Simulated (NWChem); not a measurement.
**C2H4O (acetaldehyde): levels of theory compared**

We compute a comparison of 6 runs (HF/STO-3G, HF/3-21G, HF/def2-SVP, HF/def2-SVPD, PBE/6-31G**, MP2/def2-SVPD) of C2H4O (acetaldehyde). 

The calculation is run with NWChem 7.3.0.

1 further run of the same task is left out (set aside as unsound or not needed). Runs told in other sessions of the task aren't counted.

**Experimental background.**

Acetaldehyde has been measured as a gas and as a molecule held in cold ices. Rotational constants have been determined for the doubly deuterated species CHD₂CHO in its ground vibrational state, by millimetre and submillimetre spectroscopy of low-pressure gas at room temperature. For the Out configuration, of $C_1$ symmetry, $A = 45141.6390(39)$, $B = 9176.20044(90)$ and $C = 8187.14615(81)$ MHz; for the higher-energy In configuration, of $C_s$ symmetry, $A = 47940.4115(57)$, $B = 8778.6906(14)$ and $C = 8175.0645(13)$ MHz [1].

In the singly deuterated species CH₂DCHO, the Out configuration lies above the In configuration by $15.55866(4)$ cm$^{-1}$, a value quoted from earlier work [1]. This is purely a difference in zero-point energy: a static calculation gives the two configurations the same energy.

The infrared bands come from ices, so the surroundings may shift them from their gas-phase positions. The C=O stretch lies at $1732.2$ cm$^{-1}$ in CO ice at 15 K [2], and at $1728$ cm$^{-1}$ for acetaldehyde formed in ultraviolet-irradiated CO:CH₄ ice, where a contribution from formaldehyde was assumed to be absent because none was seen on desorption [4]. In CH₃CH¹⁸O, formed in a reactive ice at 10 K, it lies at $1677$ cm$^{-1}$ [3], mainly because of the heavier oxygen.

The band of the symmetric CH₃ deformation mixed with CH wagging is at $1349.4$ cm$^{-1}$ in CO ice at 15 K [2]. In CH₃CH¹⁸O the CH₃ deformation is at $1351$ cm$^{-1}$ and the C–C stretch at $1133$ cm$^{-1}$, both within 1 cm$^{-1}$ of their positions in the main isotopologue [3].

In photoionisation mass spectrometry of the gas formed during CO₂ hydrogenation over activated CuFeO₂, the signal at $m/z = 44$ has an inflection at a photon energy of $10.25$ eV, assigned to acetaldehyde after other species of that mass were excluded [5]. The inflection served to identify the molecule and is not a precise ionisation energy.

Sources

[1] "Millimetre and sub-millimetre spectroscopy of doubly deuterated acetaldehyde (CHD2CHO) and first detection towards IRAS 16293-2422" (2023, arXiv:2301.06315)
[2] "Infrared spectra of complex organic molecules in astronomically relevant ice matrices. I. Acetaldehyde, ethanol, and dimethyl ether" (2017, arXiv:1712.04796)
[3] "Formation of complex molecules in translucent clouds: Acetaldehyde, vinyl alcohol, ketene, and ethanol via nonenergetic processing of C2H2 ice" (2020, arXiv:2002.06971)
[4] "Formation of NH2CHO and CH3CHO upon UV photoprocessing of interstellar ice analogs" (2020, arXiv:2004.01151)
[5] "Ambient-pressure hydrogenation of CO2 into long-chain olefins" (2022, doi:10.1038/s41467-022-29971-5)

This is context; the session makes no direct comparison.

## (1) The system as given

C2H4O: 7 atoms, total charge 0, spin state singlet. As SMILES, `CC=O`. The coordinates come from a PBE0-D4/def2-TZVP relaxation.

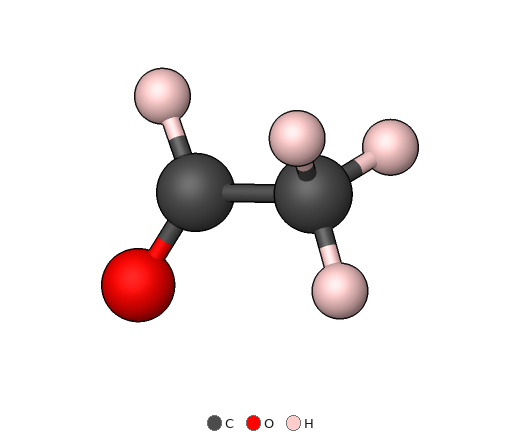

The structure, seen from a chosen angle (carbon dark grey, oxygen red, hydrogen pink).

## (2) Energy and gradient at HF/STO-3G (run 1)

Input file run.py:

```python
from ase import Atoms
from ase.calculators.nwchem import NWChem

mol = Atoms('CCOHHHH', positions=[
    [-0.499870, 0.318980, -0.256180],
    [0.667960, -0.423170, 0.307880],
    [1.559240, -0.892950, -0.343730],
    [-1.426940, -0.181110, 0.041630],
    [-0.436060, 0.378160, -1.341720],
    [-0.535360, 1.324010, 0.176110],
    [0.671030, -0.523920, 1.416030],
])

calc = NWChem(
    label='mol',
    theory='scf',
    memory='2200 mb',
    basis='STO-3G',
    basispar='spherical bse',
    scf={'nopen': '0', 'rhf': None, 'thresh': '1e-08', 'maxiter': '80'},
)
mol.calc = calc

forces = mol.get_forces()
e = mol.get_potential_energy()
print(f"E = {e:.6f} eV")
print("forces (eV/A):")
for s, f in zip(mol.symbols, forces):
    print(f"{s:2s} {f[0]:10.5f} {f[1]:10.5f} {f[2]:10.5f}")
print("dipole (e A):", mol.get_dipole_moment().round(4))
```

Launch:

```sh
$ export ASE_NWCHEM_COMMAND="nwchem PREFIX.nwi > PREFIX.nwo"
$ python run.py
```

Output:

```text
E = -4107.385058 eV
forces (eV/A):
C    -1.60226    0.96170   -0.14511
C    -0.03126   -0.16445    2.04917
O     1.60488   -0.83952   -1.24513
H     0.23880    0.11513   -0.27547
H    -0.09410    0.03733    0.20672
H     0.03646   -0.22585   -0.30596
H    -0.15252    0.11565   -0.28421
dipole (e A): [-0.2964  0.1616  0.1571]
```

The calculator wrote mol.nwi:

```
title "mol"

permanent_dir mol

scratch_dir mol

start mol

geometry units angstrom nocenter noautosym noautoz
  C  -4.9986999999999998e-01 3.1897999999999999e-01 -2.5618000000000002e-01
  C  6.6796000000000000e-01 -4.2316999999999999e-01 3.0787999999999999e-01
  O  1.5592400000000000e+00 -8.9295000000000002e-01 -3.4372999999999998e-01
  H  -1.4269400000000001e+00 -1.8110999999999999e-01 4.1630000000000000e-02
  H  -4.3606000000000000e-01 3.7816000000000000e-01 -1.3417200000000000e+00
  H  -5.3535999999999995e-01 1.3240099999999999e+00 1.7610999999999999e-01
  H  6.7103000000000002e-01 -5.2392000000000005e-01 1.4160299999999999e+00
end

memory 2200 mb

basis spherical bse noprint
   * library STO-3G
end

scf
  nopen 0
  rhf
  thresh 1e-08
  maxiter 80
end

task scf gradient
```

mol.nwo:

```text
Northwest Computational Chemistry Package (NWChem) 7.3.0
             --------------------------------------------------------

           Job information
           ---------------

    nwchem branch   = 7.3.0
    use scalapack   = T
    input           = mol.nwi
    prefix          = mol.
    data base       = mol/mol.db
    status          = startup
    nproc           =        1

           Memory information
           ------------------

    heap     =     72089596 doubles =      550.0 Mbytes
    stack    =     72089601 doubles =      550.0 Mbytes
    global   =    144179200 doubles =     1100.0 Mbytes (distinct from heap & stack)
    total    =    288358397 doubles =     2200.0 Mbytes
    verify   = yes
    hardfail = no

[... 125 lines left out ...]
 Total energy =    -150.582572
[... 1 line left out ...]
 2-e energy   =     124.773571
[... 8 lines left out ...]
 Convergence threshold     :          1.000E-08
[... 13 lines left out ...]
       Final RHF  results
[... 3 lines left out ...]
      One-electron energy =   -344.872834559398
[... 1 line left out ...]
 Nuclear repulsion energy =     69.998189133060
[... 27 lines left out ...]
                       ROHF Final Molecular Orbital Analysis
[... 189 lines left out ...]
                 ----------------------------------------
                 |  Time  |  1-e(secs)   |  2-e(secs)   |
                 ----------------------------------------
                 |  CPU   |       0.00   |       0.04   |
                 ----------------------------------------
                 |  WALL  |       0.00   |       0.04   |
                 ----------------------------------------

 Task  times  cpu:        0.4s     wall:        0.4s
 Total times  cpu:        0.4s     wall:        0.4s
```

Run time: 1.2 s. Hardware: 1 thread of AMD EPYC 9B45 (Zen 5), shared host; peak memory 0.099 GiB.

## (3) Energy and gradient at HF/3-21G (run 2)

Input file run.nw:

```
start run
memory stack 880 mb heap 220 mb global 1100 mb
geometry noautosym nocenter noautoz
  C    -0.499870    0.318980   -0.256180
  C     0.667960   -0.423170    0.307880
  O     1.559240   -0.892950   -0.343730
  H    -1.426940   -0.181110    0.041630
  H    -0.436060    0.378160   -1.341720
  H    -0.535360    1.324010    0.176110
  H     0.671030   -0.523920    1.416030
end
basis spherical bse
  * library 3-21G
end
scf
  thresh 1e-08
  maxiter 80
end
task scf gradient
```

Launch:

```sh
$ nwchem run.nw > run.out
```

Output:

```text
[...]
  functions       =    35
[...]
  wavefunction    = RHF
[...]
         Total SCF energy =   -152.054379855421
      One-electron energy =   -345.041690336250
      Two-electron energy =    122.989121347769
 Nuclear repulsion energy =     69.998189133060
        Time for solution =      0.4s
[...]
                         RHF ENERGY GRADIENTS
    atom               coordinates                        gradient
                 x          y          z           x          y          z
   1 C      -0.944617   0.602785  -0.484110    0.011336  -0.006561  -0.001670
   2 C       1.262261  -0.799675   0.581809    0.003274   0.000074  -0.022559
   3 O       2.946536  -1.687431  -0.649556   -0.012152   0.006439   0.008509
   4 H      -2.696526  -0.342248   0.078669   -0.004449  -0.002439   0.003320
   5 H      -0.824034   0.714619  -2.535483   -0.000077   0.000660  -0.006885
   6 H      -1.011684   2.502016   0.332800   -0.000281   0.004587   0.003948
   7 H       1.268063  -0.990065   2.675909    0.002349  -0.002760   0.015337
[...]
```

Run time: 0.94 s. Hardware: 1 thread of AMD EPYC 9B45 (Zen 5), shared host; peak memory 0.099 GiB.

Runs 3 to 5 aren't shown in full; the table further down has their settings and results.

## (4) Energy and gradient at MP2/def2-SVPD (run 6)

Input file geom.nw:

```
start geom
title "C2H4O"
memory total 2200 mb
charge 0

geometry units angstroms noautosym nocenter noautoz
C       -0.499870       0.318980      -0.256180
C        0.667960      -0.423170       0.307880
O        1.559240      -0.892950      -0.343730
H       -1.426940      -0.181110       0.041630
H       -0.436060       0.378160      -1.341720
H       -0.535360       1.324010       0.176110
H        0.671030      -0.523920       1.416030
end

basis spherical bse
C library def2-SVPD
O library def2-SVPD
H library def2-SVPD
end

scf
thresh 1e-08
maxiter 80
print medium
end

mp2
freeze core 3
tight
end

task mp2 gradient
```

Launch:

```sh
$ nwchem geom.nw > geom.out
```

Output:

```text
[...]
  functions       =    95
[...]
  wavefunction    = RHF
[...]
         Total SCF energy =   -152.810561091992
      One-electron energy =   -346.047501588000
      Two-electron energy =    123.238751362948
 Nuclear repulsion energy =     69.998189133060
        Time for solution =      6.9s
[...]
          Total MP2 energy          -153.285845890868
[...]
                         mp2 ENERGY GRADIENTS
    atom               coordinates                        gradient
                 x          y          z           x          y          z
   1 C      -0.944617   0.602785  -0.484110    0.002121  -0.001254   0.000038
   2 C       1.262261  -0.799675   0.581809    0.018136  -0.009318  -0.015960
   3 O       2.946536  -1.687431  -0.649556   -0.023199   0.012232   0.016917
   4 H      -2.696526  -0.342248   0.078669    0.003385   0.002142  -0.000876
   5 H      -0.824034   0.714619  -2.535483   -0.000326  -0.000206   0.004465
   6 H      -1.011684   2.502016   0.332800   -0.000161  -0.003853  -0.001412
   7 H       1.268063  -0.990065   2.675909    0.000045   0.000258  -0.003172
[...]
```

It took 18 s on 1 thread of AMD EPYC 9B45 (Zen 5), shared host; peak memory 0.27 GiB.

## (5) All runs side by side

| run | level | iteration cap | module | energy (Eh) | dipole moment (D) | HOMO energy (eV) | LUMO energy (eV) | wall time |
| --- | --- | --- | --- | --- | --- | --- | --- | --- |
| 1 | HF/STO-3G | 80 | scf | -150.943618 | 1.79 | -9.15 | 8.10 | 1.2 s |
| 2 | HF/3-21G | 80 | scf | -152.054380 | 2.96 | -11.27 | 4.47 | 0.94 s |
| 3 | HF/def2-SVP | 80 | scf | -152.800594 | – | – | – | 3.3 s |
| 4 | HF/def2-SVPD | 80 | scf | -152.810561 | – | – | – | 9 s |
| 5 | PBE/6-31G** (spherical functions) | 100 | dft | -153.640848 | 2.48 | -5.47 | -1.45 | 12 s |
| 6 | MP2/def2-SVPD | 80 | mp2 | -153.285846 | 2.77 | -11.69 | 2.61 | 18 s |

## (6) Results

| quantity | value |
| --- | --- |
| run 6: total energy | -153.28585 Eh |
| run 6: dipole moment (of the density that the program reports) | 2.77 D |
| run 6: HOMO energy (Hartree–Fock orbitals) | -11.69 eV |
| run 6: LUMO energy (Hartree–Fock orbitals) | 2.61 eV |
| run 6: HOMO–LUMO gap (Hartree–Fock orbitals) | 14.30 eV |
| run 6: correlation energy (3 core orbitals frozen) | -475.3 mEh |
| run 6: largest force on an atom | 1.605 eV/Å |

What this shows: Over runs 1, 2, 5, 6 the dipole moment (its size) runs from 1.79 D (HF/STO-3G) to 2.96 D (HF/3-21G). Over runs 1, 2, 5 the HOMO–LUMO gap runs from 4.02 eV (PBE/6-31G**) to 17.25 eV (HF/STO-3G). The two ends differ in method and basis. In run 1 the basis is minimal, so the values are rough. All runs together took 44 s, the longest 18 s.
